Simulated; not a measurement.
# Charge state −2 of Mn_B in BP (F-43m), part 2 of 2

One charge state (−2) of a substitutional impurity in BP (F-43m), run in a cell of 54 host atoms with 1 B taken out and 1 Mn put in.

Plane-wave PAW DFT, r2SCAN; relaxation and single points of a defect supercell at fixed charge in a uniform background.

So far: Starting point; Relaxing the atoms, r2SCAN.

**2. Relaxing the atoms, r2SCAN (continued)**

Level of this step: plane-wave PAW DFT, r2SCAN; relaxation of all atoms of a defect supercell at fixed charge in a uniform background; PAW set soft_1.

Relaxation path:

```
step  energy less that of the first step (eV)  largest force component (eV/Å)
   1                                   0.0000                          2.2626
   2                                  -1.7646                          1.0869
   3                                  -2.1550                          0.1690
   4                                  -2.1601                          0.1394
   5                                  -2.1205                          0.3795
   6                                  -2.1665                          0.0255
   7                                  -2.1667                          0.0067
   8                                  -2.1667                          0.0029
```

Relaxation step 5 was tried and not accepted.

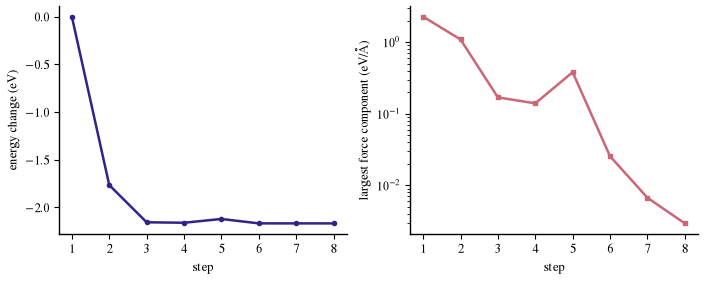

Energy and largest force along the relaxation.

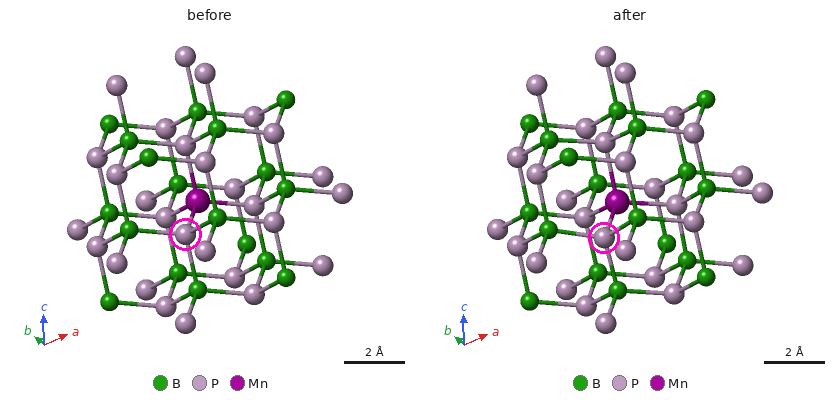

Before and after: the atoms that start within 5 Å of the centre. P22, which moves most, is ringed if it is among them.

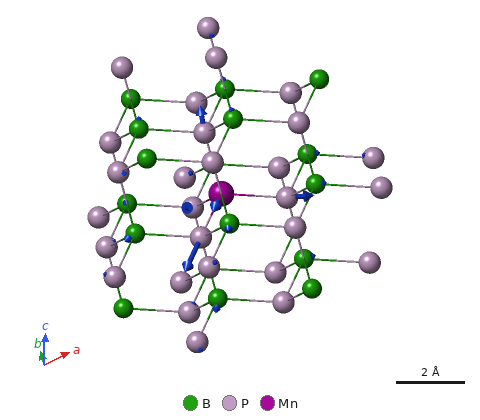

Displacements in the relaxation from the typed sites near the centre, exaggerated, the mean shift taken out; the longest in the cell stands for 0.22 Å.

The atoms that moved most (Å, from the sites as typed, ahead of the random displacement, the mean shift of all atoms taken out):

```
atom      dx      dy      dz  length
 P22  -0.125  -0.123  -0.124   0.215
 P28   0.062  -0.035   0.061   0.094
 P24   0.062   0.060  -0.036   0.094
 P40  -0.037   0.060   0.062   0.094
Mn47  -0.051  -0.051  -0.051   0.088
 B41  -0.029  -0.010  -0.029   0.042
 B45  -0.030  -0.028  -0.009   0.042
 B29  -0.009  -0.029  -0.030   0.042
```

The largest force component ends at 0.0029 eV/Å, within the tolerance of 0.02 eV/Å. The energy fell by 2.17 eV, counted from the randomly displaced start.

Neighbours of Mn47 at the end:

```
atom  distance (Å)
 P28         2.087
 P24         2.088
 P40         2.088
 P22         2.091
 B41         3.177
 B29         3.177
 B45         3.177
 B37         3.221
  B5         3.221
 B51         3.221
 B35         3.222
  B9         3.223
 B25         3.223
```

**3. Single point on the relaxed structure**

This run also reports how far each state near the gap is spread, and the spin density at the nuclei.

qm2_M2.point/input.yaml reads:

```yaml
crystal:
  checkpoint: "../qm2_M2.relax.run"
  host: checkpoint
total_charge: -2
basis:
  ecutwfc: 500
  xc_grid: 2
hamiltonian:
  xc: r2scan
  pseudopotentials: { kind: paw, paw: { folder: soft_1 } }
kpoints:
  mp_grid: { grid: [2, 2, 2], shift: [0.5, 0.5, 0.5] }
magnetization:
  spin_polarized: true
  initial_magnetization: 2
  spin_locking: { lock_magnetization: hard }
scf:
  occupations: { method: fixed }
  max_iter: 80
output:
  forces: true
  eigenvalues: true
  charged_corrections:
    epsilon: 9.31
    static_epsilon: 9.42
    defect_position: [0.666667, 0.333333, 0.666667]
  eigenstates: { localisation: true }
  populations: true
  efg: {}
checkpoint:
  read: "../qm2_M2.relax.run"
  write: "../qm2_M2.point.run"
  compress: false
  write_wavefunctions: false
  write_every: 100000
```

Command:

```
> dft run input.yaml --threads 4 --pin off --max-ram 7536MiB --backend cpu --events-out ev --progress --plain --runs-dir out
```

Numbers of over 12 decimals in the logs are rounded to 6 here.

The program printed:

```text
[...]
crystal.checkpoint: the structure is that of <dir>, a `relax` run, at its step 8: its result, under r2scan at a charge of -2 e; 54 atoms read, 1 with a starting moment; crystal.structure_sha256 for this input is
[...]
Crystal: 54 atoms, lattice volume = 630.129 Å³
Basis set: ecut = 500 eV, 16049 PW (Γ), exchange–correlation on 144×144×144 points (8 copies of the dense FFT grid, shifted against one another)
Bands: 170, of which v1, the nominal top of the filled ones, is band 115 counted from 1 (114 counted from 0)
Symmetry: 1 space group operations
[...]
k-points: 4 of 8 (time reversal used)
[...]
Stability of the state it starts from, as read at its close in the collinear treatment: not read, because the mixer in use, unlike msr1, does not test its closes by its own steps (another_mixer); its run was given moments
Starting moments: Σ|m| = 2 μB on 1 of 54 sites; this step starts from the density that it was given
[...]
SCF iter   1: F=—  HF=-28472.995412 eV  |F-HF|=—  |Δ(HF+E_count)|=         —  Δρ=1.56e-6 (↑1.38e-6 ↓1.56e-6)  dr2=4.52e-8  dr2_τ=2.07e-10  dr2_m=2.96e-10  M=2.000 μB ∫|m|=2.240 μB  β_m=1.20  ethr=6.22e-11  ⟨swp⟩=3.0  Hψ=3202  notcnv=0
[...]
SCF iter   2: F=-28472.995412 eV  HF=-28472.995412 eV  |F-HF|=1.40e-8  |Δ(HF+E_count)|=   1.38e-8  Δρ=1.25e-6 (↑1.25e-6 ↓1.17e-6)  dr2=3.10e-8  dr2_τ=1.39e-10  dr2_m=3.70e-10  M=2.000 μB ∫|m|=2.240 μB  ethr=1.97e-11  ⟨swp⟩=3.9  Hψ=2860  notcnv=0
SCF 1 converged in 2 iterations: F = -28472.995412 eV  dr2 = 3.10e-8
[...]
this state was not tested for a lower state beside it, because the mixer in use, unlike msr1, does not test its closes by its own steps (another_mixer; see scf.mixing.algorithm and scf.lower_state_search)
SCF converged after 2 iterations
Magnetization: 2.0000 μB (116.0000 up, 114.0000 down)
Absolute magnetization: 2.2450 μB (∫|ρ↑−ρ↓|, with the PAW one-centre terms)
[...]
Per-site moments (μB) at R_I (Å): [(0.00163433, 0.809682), (0.00483433, 0.800713), (0.00334768, 0.810305), [... 51 left out ...]
Free energy (F): -28472.995412 eV
[...]
Internal energy: -28472.995412 eV  (E = F + TS)
E sigma→0 (E₀):  -28472.995412 eV
Fermi energy:    11.246748 (↑ 11.274429, ↓ 10.478506) eV
[...]
--- Forces (eV/Å), atoms counted from 1 ---
  atom   1  B      0.00169961     0.00011768    -0.00171877
  atom   2  P      0.00002791    -0.00076019     0.00014228
  [... 2 atoms left out ...]
  atom   5  B     -0.00002889    -0.00064248     0.00049688
  [... 16 atoms left out ...]
  atom  22  P     -0.00016488     0.00107672     0.00053977
  [... 1 atom left out ...]
  atom  24  P      0.00172512     0.00034594    -0.00062413
  atom  25  B      0.00069216    -0.00000169     0.00056877
  [... 2 atoms left out ...]
  atom  28  P      0.00091600    -0.00045799     0.00131847
  [... 6 atoms left out ...]
  atom  35  B     -0.00060812    -0.00122915     0.00039033
  [... 1 atom left out ...]
  atom  37  B     -0.00042267     0.00036451    -0.00066288
  [... 2 atoms left out ...]
  atom  40  P     -0.00139232     0.00236352    -0.00019455
  [... 6 atoms left out ...]
  atom  47  Mn    -0.00089483    -0.00212513    -0.00097279
  [... 3 atoms left out ...]
  atom  51  B     -0.00101042     0.00013484    -0.00012073
  [... 3 atoms left out ...]
  max |Σ_I F_I| component: 4.05e-3 eV/Å
--- PAW observables at the nuclei: V_zz in 10²¹ V/m², potentials from the cell's mean, atoms counted from 1 ---
  [... 8 lines on atoms farther from the defect left out ...]
  atom   5  B  V_zz =    -0.246713   η = 0.7752   by run symmetry: allowed
            electrostatic potential = -326.254146 V   contact ρ = 485.266406 e/Å³   contact ρ_s (e/Å³): all electrons +0.061611, valence +0.058053
  [... 32 lines on atoms farther from the defect left out ...]
  atom  22  P  V_zz =    -9.430377   η = 0.0005   by run symmetry: allowed
[...]
atom  24  P  V_zz =    -6.906121   η = 0.0812   by run symmetry: allowed
[...]
atom  25  B  V_zz =    -0.249697   η = 0.7082   by run symmetry: allowed
[...]
atom  28  P  V_zz =    -6.932076   η = 0.0827   by run symmetry: allowed
[...]
atom  35  B  V_zz =    -0.243611   η = 0.7233   by run symmetry: allowed
[...]
atom  37  B  V_zz =    -0.244924   η = 0.7816   by run symmetry: allowed
[...]
atom  40  P  V_zz =    -6.898154   η = 0.0805   by run symmetry: allowed
[...]
atom  47  Mn V_zz =    -6.990612   η = 0.0192   by run symmetry: allowed
[...]
atom  51  B  V_zz =    -0.242000   η = 0.7426   by run symmetry: allowed
[...]
--- Charged-cell corrections in eV (Makov–Payne, q = -2.000 e, ε = 9.310 of the electrons, 9.420 with the ions) ---
[...]
E_corr1          = +1.042146  (monopole, q²α_M/2εL)
  F Makov-Payne    = n/a  (the rows are of the electrons' constant alone; dft place-levels tells what screens the charge)
[...]
--- Band table (eV; the first three rows and the last of 8) ---
[...]
[... further k-points left out ...]
--- Löwdin populations: 54 sites ---
  site symbol       q [e]    m [muB]
     0      B      3.6543     0.0049
     1      P      4.3092     0.0164
  [... 2 atoms left out ...]
     4      B      3.6864     0.0160
  [... 16 atoms left out ...]
    21      P      4.6511     0.1026
  [... 1 atom left out ...]
    23      P      4.5553    -0.0293
    24      B      3.6872     0.0173
  [... 2 atoms left out ...]
    27      P      4.5562    -0.0286
  [... 6 atoms left out ...]
    34      B      3.6849     0.0126
  [... 1 atom left out ...]
    36      B      3.6856     0.0142
  [... 2 atoms left out ...]
    39      P      4.5550    -0.0295
  [... 6 atoms left out ...]
    46     Mn     14.7080     1.2728
  [... 3 atoms left out ...]
    50      B      3.6847     0.0122
  [... 3 atoms left out ...]
  spilling = 0.009527 (of n_electrons = 230.000000)
```

Wall time 60 s (4 threads of Arm Neoverse V1, shared host); peak memory 3.1 GiB.

From eigenstates.tsv, first k-point; energies on the run's zero. The participation number counts the atoms that a state is spread over, of 54; bands count from 0.

```
spin  band  energy (eV)  occupation  participation  largest share on  share
down   108        8.414        1.00           21.8              Mn47   0.14
down   109        8.657        1.00           13.3              Mn47   0.19
down   110        9.089        1.00           39.2              Mn47   0.10
down   111        9.095        1.00           39.2              Mn47   0.10
down   112       10.114        1.00            2.7              Mn47   0.61
down   113       10.120        1.00            2.7              Mn47   0.61
down   114       11.238        0.00           48.0              Mn47   0.06
down   115       11.340        0.00           49.6              Mn47   0.03
down   116       11.341        0.00           49.6              Mn47   0.03
down   117       11.562        0.00           45.6               B27   0.03
down   118       11.567        0.00           45.6               B39   0.03
  up   110        8.954        1.00           44.0              Mn47   0.07
  up   111        8.954        1.00           44.1              Mn47   0.07
  up   112        9.543        1.00            2.3              Mn47   0.65
  up   113        9.548        1.00            2.3              Mn47   0.66
  up   114       10.653        1.00            6.9              Mn47   0.34
  up   115       11.274        1.00           49.8                P8   0.03
  up   116       11.301        0.00           49.7               P50   0.03
  up   117       11.358        0.00           48.1              Mn47   0.04
  up   118       11.512        0.00           45.8              Mn47   0.05
  up   119       11.526        0.00           44.8              Mn47   0.06
  up   120       11.645        0.00           47.3               P14   0.04
```

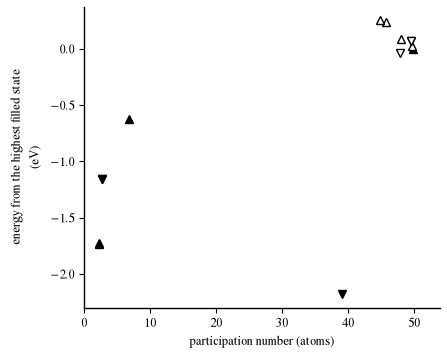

States next to the filling edge at the first k-point: energy against spread. Filled marks are occupied, open marks empty; triangles up and down are the spins.

Under r2SCAN at the first k-point of a 2×2×2 shifted mesh, the highest filled state is spin up, spread over 50 of 54 atoms, and the lowest empty one, 0.04 eV below it, is spin down, spread over 48 of 54 atoms.

Löwdin populations of the atoms near the centre, and their excess over far atoms of the same element, which can also hold differences between inequivalent host sites (the log counts sites from 0):

```
atom  distance from the centre (Å)  electrons  excess
Mn47                          0.09     14.708       -
 P24                          2.05      4.555   0.239
 P40                          2.06      4.555   0.238
 P28                          2.06      4.556   0.240
 P22                          2.18      4.651   0.334
 B37                          3.22      3.686   0.029
  B5                          3.22      3.686   0.029
 B25                          3.22      3.687   0.030
```

The largest moments in the atoms' spheres: Mn47 1.03, B11 0.02, B43 0.02, B53 0.02, P22 0.01, P40 -0.01 μB.

Contact couplings A = (2/3) μ0 ge μB gN μN ρs / (2S h), for each element's most abundant magnetic isotope:

```
atom  isotope  distance from the centre (Å)  contact spin density (e/Å³)  A (MHz)
 P28      31P                          2.06                       -0.568    -76.2
 P24      31P                          2.05                       -0.566    -75.9
 P40      31P                          2.06                       -0.566    -75.9
  P4      31P                          4.93                        0.555     74.4
 P32      31P                          4.94                        0.545     73.2
 P20      31P                          4.93                        0.519     69.7
 P16      31P                          4.94                        0.499     66.9
 P34      31P                          4.93                        0.416     55.8
  P2      31P                          4.94                        0.379     50.8
 P22      31P                          2.18                       -0.303    -40.7
```

From the caveats of place-levels on the r2SCAN run of this state at a 2×2×2 shifted mesh, each cut to its opening words:

- charge −2 (2 μB): it parts from the run that its charge is read beside by 2 carriers, of which the mean alone is read, by the spins about the atoms: that is narrow, but one of [...]
- charge −2 (2 μB): its alignment with the host at atomic sites is doubtful: the mean over the far sites moves by +0.1637 eV from their farther parts to their nearer, more than [...]
- charge −2 (2 μB): its moments are held at its close (magnetization.spin_locking), by a field of 0.018 eV a Bohr magneton, and its energy and levels are of the state that this [...]
- charge −2 (2 μB): flagged: stability check not made

**4. What came out**

```yaml
charge: −2
total_moment: 2.00 μB, locked in the input
energy_over_the_lowest_state_of_this_charge_uncorrected: 0.05 eV
energy_gained_in_the_first_finished_relaxation_of_this_state_as_set_up: 2.17 eV, from the randomly displaced start
largest_displacement_from_the_ideal_sites: 0.22 Å
neighbours_of_mn47: P 2.09, P 2.09, P 2.09, P 2.09, B 3.18, B 3.18, B 3.18, B 3.22, B 3.22, B 3.22, B 3.22, B 3.22, B 3.22 Å
move_of_mn47_off_its_site: 0.09 Å
highest_filled_state_at_the_first_k_point: spin up, spread over 50 of 54 atoms
lowest_empty_state_at_the_first_k_point: 0.04 eV below it, spin down, spread over 48 of 54 atoms
largest_moment_in_an_atom_s_sphere: 1.03 μB on Mn47
```

**Reading.** At charge −2 the cell relaxes by 2.17 eV from its start (a figure that depends in part on that start) in its first finished relaxation; after the last one (r2SCAN) atoms stand up to 0.22 Å from the ideal sites; at the first k-point the highest filled state is spread over 50 of 54 atoms and the lowest empty one lies 0.04 eV below it. place-levels (r2SCAN) holds charge −2 at 0 μB (lowest), 2 μB (0.08 eV over the lowest) and 4 μB (0.11 eV over the lowest), and puts (−1/−2) at 1.41 eV (with band filling) (no change of the lowest state) above the valence top, with a gap of 1.41 eV. Another run of this charge, with another spin or start, lies 0.05 eV lower under r2SCAN at a 2×2×2 shifted mesh, a margin that sampling or further relaxation can turn. The energy fell by 2.167 eV from the randomly displaced start; against the sites as typed, P22 ends farthest off, by 0.22 Å, once the mean shift is taken out. What this leaves open: r2SCAN makes the gap too small and tends to spread out bound carriers.

[Logs are printed without paths, hosts, clocks, repeated set-up lines and the standing remarks that a program may print on its own settings, such as how far it seeks lower states.]

[Hosts, paths, dates, database ids (printed as entryN), source tags and the programs' standing remarks are cut or masked in the printed files.]

[A defect's name tells the site on which it was built; relaxed atoms can leave that site.]

[For some hosts the program warned that the k-mesh of the response run may be too coarse for force constants and the static dielectric constant; such warnings are not shown here.]
